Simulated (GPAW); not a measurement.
# Quasiparticle gap of SrGaGeH (P3m1) in GPAW

Aim: the G0W0 gap of SrGaGeH (P3m1) on LDA, step by step.

Main program and level: GPAW 26.7.0; LDA and many-body steps on it, plane waves.

### Step 1. Set-up

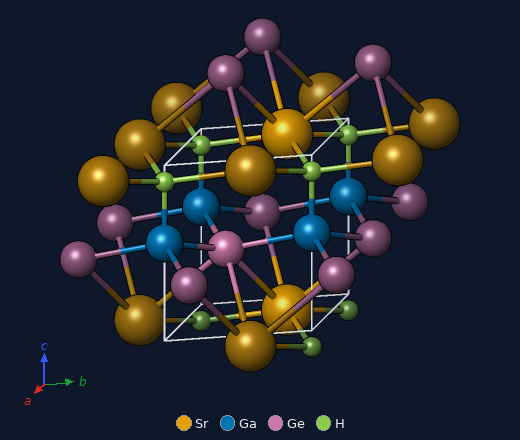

Start, viewed slightly off an axis; strontium orange, gallium blue, germanium pink, hydrogen green. Some periodic images of atoms are drawn too.

As a file:

```cif
data_structure
_symmetry_space_group_name_H-M 'P3m1'
_symmetry_Int_Tables_number 156
_cell_length_a 4.2502
_cell_length_b 4.2502
_cell_length_c 5.0207
_cell_angle_alpha 90.000
_cell_angle_beta 90.000
_cell_angle_gamma 120.000
_cell_volume 78.54
loop_
_atom_site_label
_atom_site_type_symbol
_atom_site_symmetry_multiplicity
_atom_site_Wyckoff_symbol
_atom_site_fract_x
_atom_site_fract_y
_atom_site_fract_z
_atom_site_occupancy
Sr1 Sr 1 b 0.33333 0.66667 0.00000 1
Ga1 Ga 1 a 0.00000 0.00000 0.55670 1
Ge1 Ge 1 c 0.66667 0.33333 0.43520 1
H1 H 1 a 0.00000 0.00000 0.90670 1
```

The cell and positions come from the Crystallography Open Database and are kept as given unless a step says otherwise.

### Step 2. Ground state

This step: GPAW 26.7.0; DFT, LDA, plane waves, PAW.

The ground-state density comes first.

run.py

```python
import json
import numpy as np
from gpaw.mpi import world
from ase import Atoms
from gpaw import GPAW, PW, FermiDirac

atoms = Atoms(['Sr', 'Ga', 'Ge', 'H'],
    cell=[[4.2502000000, 0.0000000000, 0.0000000000],
      [-2.1251000000, 3.6807811712, 0.0000000000],
      [0.0000000000, 0.0000000000, 5.0207000000]],
    scaled_positions=[[0.3333333333, 0.6666666667, 0.0000000000],
      [0.0000000000, 0.0000000000, 0.5567000000],
      [0.6666666667, 0.3333333333, 0.4352000000],
      [0.0000000000, 0.0000000000, 0.9067000000]],
    pbc=(True, True, True))
calc = GPAW(mode=PW(600),
    xc='LDA',
    kpts={'size': (6, 6, 6), 'gamma': True},
    occupations=FermiDirac(0.001),
    nbands=-8,
    convergence={'density': 1e-6, 'bands': -3},
    maxiter=100,
    txt='gs.txt')
atoms.calc = calc
res = {'energy': atoms.get_potential_energy()}
kpts = calc.get_ibz_k_points()
res['kpts'] = kpts
res['eigenvalues'] = [calc.get_eigenvalues(kpt=k) for k in range(len(kpts))]
res['n_electrons'] = calc.get_number_of_electrons()
calc.write('gs.gpw')

if world.rank == 0:
    with open('result.json', 'w') as f:
        json.dump(res, f, default=lambda x: x.tolist())
```

Run with:

```console
$ mpirun -n 4 gpaw python run.py
```

Numbers of over 12 decimals in the logs are rounded to 6 here.

Output:

```text
__  _  _
 | _ |_)|_||  |
 |__||  | ||/\| - 26.7.0

Input parameters:
  mode=PW(ecut=600.0),
  convergence={'density': 1e-06, 'bands': -3},
  kpts=MonkhorstPack(size=(6, 6, 6), gamma=True),
  maxiter=100,
  nbands=-8,
  occupations=Occupations(name='fermi-dirac', width=0.001, fixmagmom=False),
  xc=XC(name='LDA')
  [... matrices ...]
Diagonalizing LCAO Hamiltonian
Converting LCAO to pw mode

       H

       Ga    Ge

         Sr

Atoms  # Å, Bohr magnetons
|   | symbol |         x |        y |        z |    initial magnetic moments |
| 0 |     Sr | -0.000000 | 2.453854 | 0.000000 | ( 0.0000,  0.0000,  0.0000) |
| 1 |     Ga |  0.000000 | 0.000000 | 2.795024 | ( 0.0000,  0.0000,  0.0000) |
| 2 |     Ge |  2.125100 | 1.226927 | 2.185009 | ( 0.0000,  0.0000,  0.0000) |
| 3 |      H |  0.000000 | 0.000000 | 4.552269 | ( 0.0000,  0.0000,  0.0000) |

Unit cell  # Å
| periodic |         x |        y |        z |  lengths |     angles |
|      yes |  4.250200 | 0.000000 | 0.000000 | 4.250200 |  90.000000 |
|      yes | -2.125100 | 3.680781 | 0.000000 | 4.250200 |  90.000000 |
|      yes |  0.000000 | 0.000000 | 5.020700 | 5.020700 | 120.000000 |

Number of symmetries: 6
Symmetry operations  # r_c * U_cc + t_c -> r_c
|   | kind |            matrix            |
| 0 |  σ   |  1, 1, 0,  0,-1, 0,  0, 0, 1 |
| 1 |  E   |  1, 0, 0,  0, 1, 0,  0, 0, 1 |
| 2 |  C3  |  0, 1, 0, -1,-1, 0,  0, 0, 1 |
| 3 |  σ   |  0,-1, 0, -1, 0, 0,  0, 0, 1 |
| 4 |  σ   | -1, 0, 0,  1, 1, 0,  0, 0, 1 |
| 5 |  C3  | -1,-1, 0,  1, 0, 0,  0, 0, 1 |

BZ-sampling:
  Number of BZ points: 216
  Number of IBZ points: 34

  Monkhorst-Pack size: [6, 6, 6]
  Monkhorst-Pack shift: [0.083333, 0.083333, 0.083333]

K-points  # in reciprocal-cell coordinates
|     |                                coordinates |     weight |
|   0 | (  0.00000000,   0.00000000,   0.00000000) | 0.00462963 |
|   1 | (  0.00000000,   0.00000000,   0.16666667) | 0.00925926 |
|   2 | (  0.00000000,   0.00000000,   0.33333333) | 0.00925926 |
|   3 | (  0.00000000,   0.00000000,   0.50000000) | 0.00462963 |
|   4 | (  0.16666667,   0.00000000,  -0.33333333) | 0.02777778 |
|   5 | (  0.16666667,   0.00000000,  -0.16666667) | 0.02777778 |
|   6 | (  0.16666667,   0.00000000,   0.00000000) | 0.02777778 |
|   7 | (  0.16666667,   0.00000000,   0.16666667) | 0.02777778 |
|   8 | (  0.16666667,   0.00000000,   0.33333333) | 0.02777778 |
|   9 | (  0.16666667,   0.00000000,   0.50000000) | 0.02777778 |
| ... |                                            |            |
|  33 | (  0.50000000,   0.50000000,   0.50000000) | 0.01388889 |

Plane wave coefficients: 2660
Cutoff: 600.0 eV

Spin-components: 1 (collinear spins)
Bands:           17
Projectors:      18
Spin-degeneracy: 2
Datatype:        complex128

  Storage: CPU
  Wave functions: 24_331_488 bytes (6_082_872 per core)
  Projectors: 44_369_184 bytes (11_092_296 per core)
  [... matrices ...]
Parallelization:
  kpt:    4
  domain: 1
  band:   1

Density:
  Valence electrons: 18.0
  Components: 1
  Grid points: [25 25 30]
  Charge: 0.0  # |e|

Potential:
  Grid points: [25 25 30]

species:
  Sr:
    name:    Strontium
    Z:       38.0
    valence: 10
    core:    28
    charge:  0.0  # [|e|]
    compensation charges:
      type: gauss
      rc: 0.40  # [Å]
      lmax: 2
    cutoffs:
      filter: 2.39  # [Å]
      core: 1.85  # [Å]
    projectors
    | kind |    occ | energy [eV] | rcut [Å] |
    |   4s |  2.000 |     -40.901 |    1.291 |
    |   5s |  2.000 |      -3.641 |    1.291 |
    |   4p |  6.000 |     -22.864 |    1.291 |
    |    p |        |       4.348 |    1.291 |
    |    d |        |       0.000 |    1.254 |

    Using partial waves for Sr as LCAO basis

  Ga:
    name:    Gallium
    Z:       31.0
    valence: 3
    core:    28
    charge:  0.0  # [|e|]
    compensation charges:
      type: gauss
      rc: 0.37  # [Å]
      lmax: 2
    cutoffs:
      filter: 2.06  # [Å]
      core: 4.17  # [Å]
    projectors
    | kind |    occ | energy [eV] | rcut [Å] |
    |   4s |  2.000 |      -9.167 |    1.164 |
    |   4p |  1.000 |      -2.734 |    1.164 |
    |    s |        |      18.045 |    1.164 |
    |    p |        |      24.478 |    1.164 |
    |    d |        |       0.000 |    1.164 |

    Using partial waves for Ga as LCAO basis

  Ge:
    name:    Germanium
    Z:       32.0
    valence: 4
    core:    28
    charge:  0.0  # [|e|]
    compensation charges:
      type: gauss
      rc: 0.32  # [Å]
      lmax: 2
    cutoffs:
      filter: 1.77  # [Å]
      core: 3.42  # [Å]
    projectors
    | kind |    occ | energy [eV] | rcut [Å] |
    |   4s |  2.000 |     -11.940 |    1.005 |
    |   4p |  2.000 |      -4.047 |    1.005 |
    |    s |        |      15.272 |    1.005 |
    |    p |        |      23.164 |    1.005 |
    |    d |        |       0.000 |    1.005 |

    Using partial waves for Ge as LCAO basis

  H:
    name:    Hydrogen
    Z:       1.0
    valence: 1
    core:    0
    charge:  0.0  # [|e|]
    compensation charges:
      type: gauss
      rc: 0.15  # [Å]
      lmax: 2
    cutoffs:
      filter: 0.85  # [Å]
      core: 0.53  # [Å]
    projectors
    | kind |    occ | energy [eV] | rcut [Å] |
    |   1s |  1.000 |      -6.353 |    0.476 |
    |    s |        |      20.858 |    0.476 |
    |    p |        |       0.000 |    0.476 |

    Using partial waves for H as LCAO basis

Reference energy: -196234.737839  # eV

eigensolver:
  PPCG
  Converge bands: -3
  niter=2

density mixing:
  MSR1-Mixer
  Pratt-step length: 0.05
  Maximum mixing coefficient: 0.75
  Old densities: 10
  SVD Regularization: 0.005
  Good broyden scale: 1.0
  Trust region scale: 1.0
  Backstep threshold: 4.0
  History deletion threshold: 6.0
  Fourier metric: weight=20.0, sigma=0.015

occupation numbers:
  Fermi-Dirac:
    width: 0.0010  # eV

poisson solver:
  ecut: 4800.0  # eV

xc functional:
  name: None

Initialization done in: 0.919 s

convergence criteria:
- Maximum integral of absolute [dens]ity change: 1e-06 electrons / valence electron
- Maximum [total energy] change in last 3 cyles: 0.0005 eV / valence electron
- Maximum integral of absolute [eigenst]ate change: 4e-08 eV^2 / valence electron
maximum number of iterations: 100

SCF iterations
|iter     |     time |      energy | eigst |  dens |
|iter:   1|  |  -16.728003 | +1.06 |       |
|iter:   2|  |  -16.682347 | +0.01 | -1.02 |
|iter:   3|  |  -16.344913 | -0.64 | -1.05 |
|iter:   4|  |  -16.321868 | -1.24 | -1.59 |
|iter:   5|  |  -16.321216 | -1.78 | -2.13 |
|iter:   6|  |  -16.321164c| -3.26 | -2.47 |
|iter:   7|  |  -16.321165c| -2.93 | -3.40 |
|iter:   8|  |  -16.321165c| -3.94 | -3.81 |
|iter:   9|  |  -16.321165c| -4.87 | -4.30 |
|iter:  10|  |  -16.321165c| -5.74 | -5.15 |
|iter:  11|  |  -16.321165c| -6.21 | -5.92 |
|iter:  12|  |  -16.321165c| -7.16 | -6.33c|
|iter:  13|  |  -16.321165c| -8.21c| -6.92c|

Converged in 13 steps
SCF loop duration: 5.904 s (0.454 s/step)
Energy contributions relative to reference atoms: (reference = -196234.737839)
  [... matrices ...]
Energy contributions:
  Kinetic:          25.635573
  Coulomb:         -20.715556
  Zero:             -0.226283
  External:          0.000000
  Xc:              -21.014899
  Entropy:          -0.000000
  Spinorbit:         0.000000
  ----------------------------
  Free energy:     -16.321165
  Extrapolated:    -16.321165

dipole moment: (-7.878441, -10.486583, -18.924804)  # |e|*Ang

Fermi level: 5.600
Eigenvalues  # (at kpt = [0.000, 0.000, 0.000])
| band index |      eig [eV] | occ [0-2] |
|          0 |       -29.793 |     2.000 |
|          1 |       -11.951 |     2.000 |
|          2 |       -11.777 |     2.000 |
|          3 |       -11.777 |     2.000 |
|          4 |        -4.895 |     2.000 |
|          5 |         0.638 |     2.000 |
|          6 |         3.660 |     2.000 |
|          7 |         4.943 |     2.000 |
|          8 |         4.943 |     2.000 |
|          9 |         6.128 |     0.000 |
|         10 |         8.873 |     0.000 |
|         11 |         8.873 |     0.000 |
|         12 |         9.502 |     0.000 |
|         13 |         9.792 |     0.000 |
|         14 |         9.792 |     0.000 |
|         15 |         9.877 |     0.000 |
|         16 |         9.877 |     0.000 |

Gap: 0.219 eV
Transition (v -> c):
  (s=0, k=3, n=8, [0.00, 0.00, 0.50]) -> (s=0, k=3, n=9, [0.00, 0.00, 0.50])
No difference between direct/indirect transitions
# Writing to gs.gpw (mode='')
  [... matrices ...]
```

Elapsed: 8.4 s, on 4 MPI ranks of Arm Neoverse V2, shared host; peak memory 0.72 GiB; 33 s of CPU time.

Numbers from this step:

```
total energy               : -16.32 eV
gap                        : 0.2190 eV
k of the valence top       : 0, 0, 0.5
k of the conduction bottom : 0, 0, 0.5
least direct gap           : 0.2190 eV
```

The gap is direct, at (0.000, 0.000, 0.500).

### Step 3. Empty states on the mesh, 3×3×2 mesh, 103 bands

The sums over transitions need many empty states on a uniform mesh; this step solves for them.

run.py

```python
import json
import numpy as np
from gpaw.mpi import world
from gpaw import GPAW

calc = GPAW('gs.gpw').fixed_density(kpts={'size': (3, 3, 2), 'gamma': True},
    nbands=120,
    convergence={'bands': 103},
    txt='nscf.txt')
calc.write('full.gpw', mode='all')
res = {}
kpts = calc.get_ibz_k_points()
res['kpts'] = kpts
res['eigenvalues'] = [calc.get_eigenvalues(kpt=k) for k in range(len(kpts))]
res['n_electrons'] = calc.get_number_of_electrons()

if world.rank == 0:
    with open('result.json', 'w') as f:
        json.dump(res, f, default=lambda x: x.tolist())
```

Run with:

```console
$ mpirun -n 4 gpaw python run.py
```

Output:

```text
Diagonalizing LCAO Hamiltonian
Converting LCAO to pw mode
convergence criteria:
- Maximum integral of absolute [eigenst]ate change: 4e-08 eV^2 / valence electron
maximum number of iterations: 100

SCF iterations
|iter     |     time |      energy | eigst |  dens |
|iter:   1|  |             | +4.35 |       |
|iter:   2|  |             | +3.07 |       |
|iter:   3|  |             | +1.93 |       |
[...]
|iter:  12|  |             | -6.73 |       |
|iter:  13|  |             | -7.20 |       |
|iter:  14|  |             | -7.65c|       |
SCF steps: 14
  __  _  _
 | _ |_)|_||  |
 |__||  | ||/\| - 26.7.0

Input parameters:
  mode=PW(ecut=600.0),
  convergence={'bands': 103},
  gpts=array([25, 25, 30]),
  kpts=MonkhorstPack(size=(3, 3, 2), gamma=True),
  maxiter=100,
  nbands=120,
  occupations=Occupations(name='fermi-dirac', width=0.001, fixmagmom=False),
  parallel={},
  xc=XC(name='LDA')
# Writing to full.gpw (mode='all')
  [... matrices ...]

timing:  # [seconds]
  Total: 0.043  # ━━━━━━━━━━━━━━━━━━━━━━━━━━━━━━━━━━━━━━━━━━━━━━━━━━━━━━━━━━━
```

The job ended after 12 s (4 MPI ranks; peak memory 0.73 GiB; 49 s of CPU time).

This step gave:

| Property | Result |
| --- | --- |
| gap | 0.2190 eV |
| k of the valence top | 0, 0, 0.5 |
| k of the conduction bottom | 0, 0, 0.5 |
| least direct gap | 0.2190 eV |
| k points computed | 6 |
| lowest point of the top converged band, above the valence top | 54.8567 eV |

On this mesh the gap is 0.219 eV.

### Step 4. Screening and self-energy, 3×3×2 mesh, 93 bands, screening to 65 eV

Now the one-shot GW correction: screening in the RPA, then the self-energy of the levels asked for.

This step: G0W0 on LDA, plane waves, PAW.

run.py

```python
import json
import numpy as np
from gpaw.mpi import world
from gpaw.response.g0w0 import G0W0

gw = G0W0('full.gpw',
    filename='gw',
    kpts=[0, 1],
    bands=(7, 11),
    ecut=65,
    nbands=93,
    integrate_gamma='WS',
    ppa=True)
gw.calculate()
res = {mode: {k: v for k, v in r.items() if k != 'sigma_eskwn'}
       for mode, r in gw.all_results.items()}

if world.rank == 0:
    with open('result.json', 'w') as f:
        json.dump(res, f, default=lambda x: x.tolist())
```

Run with:

```console
$ mpirun -n 4 gpaw python run.py
```

Output:

```text
Using integrator: PointIntegrator
FrequencyGridDescriptor(from 0.000+0.000j to 0.000+27.211j eV, 2 points)
Nonperiodic BCs:  [False False False]
Using integrator: PointIntegrator
FrequencyGridDescriptor(from 0.000+0.000j to 0.000+27.211j eV, 2 points)
Nonperiodic BCs:  [False False False]
  ___  _ _ _
 |   || | | |
 | | || | | |
 |__ ||_____|
 |___|

BZ k-points: Symmetries present (total): 6

  [... matrices ...]
18 k-points: 3 x 3 x 2 Monkhorst-Pack grid + [0.000000,0.000000,1/4]
6 k-points in the irreducible part of the Brillouin zone
       k-points in crystal coordinates                weights
   0:     0.00000000    0.00000000    0.00000000          1/18
   1:     0.00000000    0.00000000    0.50000000          1/18
   2:     0.33333333    0.00000000    0.00000000          6/18
   3:     0.33333333    0.00000000    0.50000000          6/18
   4:     0.33333333    0.33333333    0.00000000          2/18
   5:     0.33333333    0.33333333    0.50000000          2/18

Distributing spins, k-points and bands (1 x 2 x 4) over 4 processes
Number of blocks: 1

Quasi particle states:
k-points (IBZ indices): [0, 1]
Band range: (7, 11)
  [... matrices ...]
Computational parameters:
Plane wave cut-off: 65 eV
Number of bands: 93
Coulomb cutoff: None
Broadening: 0.1 eV

fxc modes: GW
Kernel: RPA
Using Godby-Needs plasmon-pole approximation:
  Fitting energy: i*E0, E0 = 1.000 Hartree
Summing all q:

Calculating screened Coulomb potential
No Coulomb truncation
FrequencyGridDescriptor(from 0.000+0.000j to 0.000+27.211j eV, 2 points)
Removing empty qpoint cache files...

Calculating chi0 body with:
    Ground state adapter containing:
    Number of spins: 1
    Number of kpoints: 18
    Number of irreducible kpoints: 6
    Number of completely occupied states: 9
    Number of partially occupied states: 9
    Occupied states memory: 2.574921 M / cpu

    Linear response parametrization:
    q_c: [0.0, 0.0, 0.0]
    Number of frequency points: 2
    Planewave cutoff: 65.0
    Number of bands: 93
    Number of planewaves: 97
    Broadening (eta): 1e-06
    comm.size: 4
    kncomm.size: 4
    blockcomm.size: 1

    Memory estimate of potentially large arrays:
        chi0_wGG: 0.287140 M / cpu
Integrating chi0 body.

Symmetries of q_c:
    Direct symmetries (Uq -> q): 6
    Indirect symmetries (TUq -> q): 6
In total 12 allowed symmetries.

  [... matrices ...]
6 groups of equivalent kpoints. 66.666667% reduction.

Integral kind: response function
Integrating chi0 head and wings.

Symmetries of q_c:
    Direct symmetries (Uq -> q): 6
    Indirect symmetries (TUq -> q): 6
In total 12 allowed symmetries.

  [... matrices ...]
6 groups of equivalent kpoints. 66.666667% reduction.

Integral kind: response function wings

Calculating chi0 body with:
    Ground state adapter containing:
    Number of spins: 1
    Number of kpoints: 18
    Number of irreducible kpoints: 6
    Number of completely occupied states: 9
    Number of partially occupied states: 9
    Occupied states memory: 2.574921 M / cpu

[... the further q-points ...]

Results:
f:      Occupation numbers
eps:     KS-eigenvalues [eV]
vxc:     KS vxc [eV]
exx:     Exact exchange [eV]
sigma:   Self-energies [eV]
dsigma:  Self-energy derivatives
Z:       Renormalization factors
qp:      QP-energies [eV]

k-point 0 (0): (0.000, 0.000, 0.000)                GW
band       f     eps     vxc     exx   sigma  dsigma       Z      qp
                                                                   GW
   7   1.000   4.943 -12.759 -13.767   1.140  -0.267   0.789   5.047
   8   1.000   4.943 -12.759 -13.767   1.140  -0.267   0.789   5.048
   9   0.000   6.128 -13.411  -8.938  -3.489  -0.269   0.788   6.903
  10   0.000   8.873 -12.322  -7.602  -4.102  -0.273   0.786   9.359

k-point 1 (1): (0.000, 0.000, 0.500)                GW
band       f     eps     vxc     exx   sigma  dsigma       Z      qp
                                                                   GW
   7   1.000   5.447 -13.386 -14.448   1.179  -0.265   0.790   5.540
   8   1.000   5.542 -12.047 -13.112   1.028  -0.275   0.784   5.513
   9   0.000   5.761 -15.053 -10.318  -3.423  -0.267   0.790   6.798
  10   0.000   7.314 -11.899  -7.329  -3.788  -0.257   0.795   7.936
```

Elapsed: 9.1 s, on 4 MPI ranks; peak memory 1.2 GiB; 36 s of CPU time.

Numbers from this step:

- G0W0 gap on the points computed: 1.258 eV
- least direct G0W0 gap on the computed points: 1.258 eV
- Z at the valence top: 0.7902
- Z at the conduction bottom: 0.7895
- starting gap on the mesh: 0.2190 eV
- k of the valence top: 0, 0, 0.5
- k of the conduction bottom: 0, 0, 0.5

The gap on the mesh goes from 0.22 eV to 1.26 eV, a correction of +1.04 eV.

Limits: finite bands, cutoff and mesh; no spin-orbit coupling; coarse k mesh. v1 is the top filled band, c1 the lowest empty one. The levels before and after the correction (eV, zero at the valence-band top of each column):

```
           conduction bottom  valence top
Kohn-Sham               0.22         0.00
     G0W0               1.26         0.00
```

```
                  level  energy (eV)
Kohn-Sham  (0 0 0.5) v2       -0.095
Kohn-Sham  (0 0 0.5) v1        0.000
Kohn-Sham  (0 0 0.5) c1        0.219
Kohn-Sham  (0 0 0.5) c2        1.772
     G0W0  (0 0 0.5) v2        0.000
     G0W0  (0 0 0.5) v1       -0.027
     G0W0  (0 0 0.5) c1        1.258
     G0W0  (0 0 0.5) c2        2.396
```

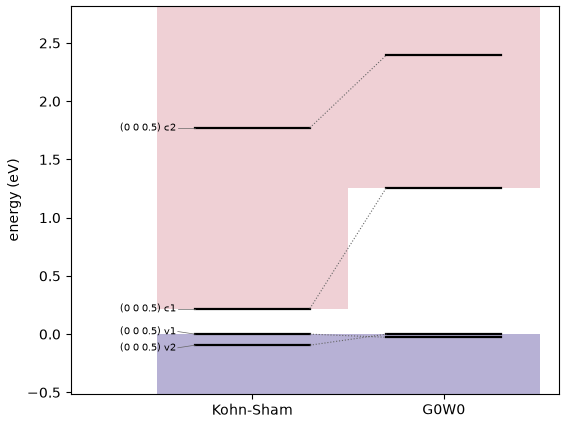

Levels before and after the correction. Shaded: valence and conduction bands.

### Step 5. Where the time went

Times are wall times on 4 MPI ranks of Arm Neoverse V2, shared host, good to a factor of about two.

```
                     step   time  share  memory (GiB)
             ground state  8.4 s   28 %          0.72
 empty states on the mesh   12 s   42 %          0.73
screening and self-energy  9.1 s   30 %           1.2
```

### Step 6. Results

```json
{
  "LDA gap": "0.22 eV, direct",
  "G0W0 gap on the mesh": "1.26 eV",
  "GW settings": "3×3×2 mesh, 93 bands, screening to 65 eV, Godby-Needs plasmon pole",
  "known limits": "not at the basis limit; no spin-orbit coupling; coarse k mesh"
}
```

In words: G0W0 moves the gap on the mesh from 0.22 eV to 1.26 eV (+1.04 eV), with Z of 0.79 and 0.79 at the edges. Only 2 of the mesh's irreducible points were corrected, so a valley elsewhere could overtake. Bands and cutoff are finite, so the gap is not at the basis limit. The miss can reach some tenths of an eV and take either sign; the mesh is an error of its own. These stock PAW sets were not made for GW; the filled d or f shell of Ga and Ge lies in the frozen core, which bears on start and correction. In the G0W0 run levels were corrected at 2 k points alone, so a gap called «on the mesh» is the least over those, and an edge elsewhere would be missed. The 3×3×2 mesh is coarse for this cell, which bears on the long-range parts of exchange and screening. The many-body steps are scalar-relativistic: spin-orbit coupling is not in them.

[Paths, hosts, dates, memory and timing lines, banners, echoed tables and standing remarks are left out of the program output.]

[Logs are printed without paths, hosts, clocks, repeated set-up lines and the standing remarks that a program may print on its own settings, such as how far it seeks lower states.]

[Runs of the session that timed out or met a known fault of the program may be left out.]

[Hosts, paths, dates, database ids (printed as entryN), source tags and the programs' standing remarks are cut or masked in the printed files.]
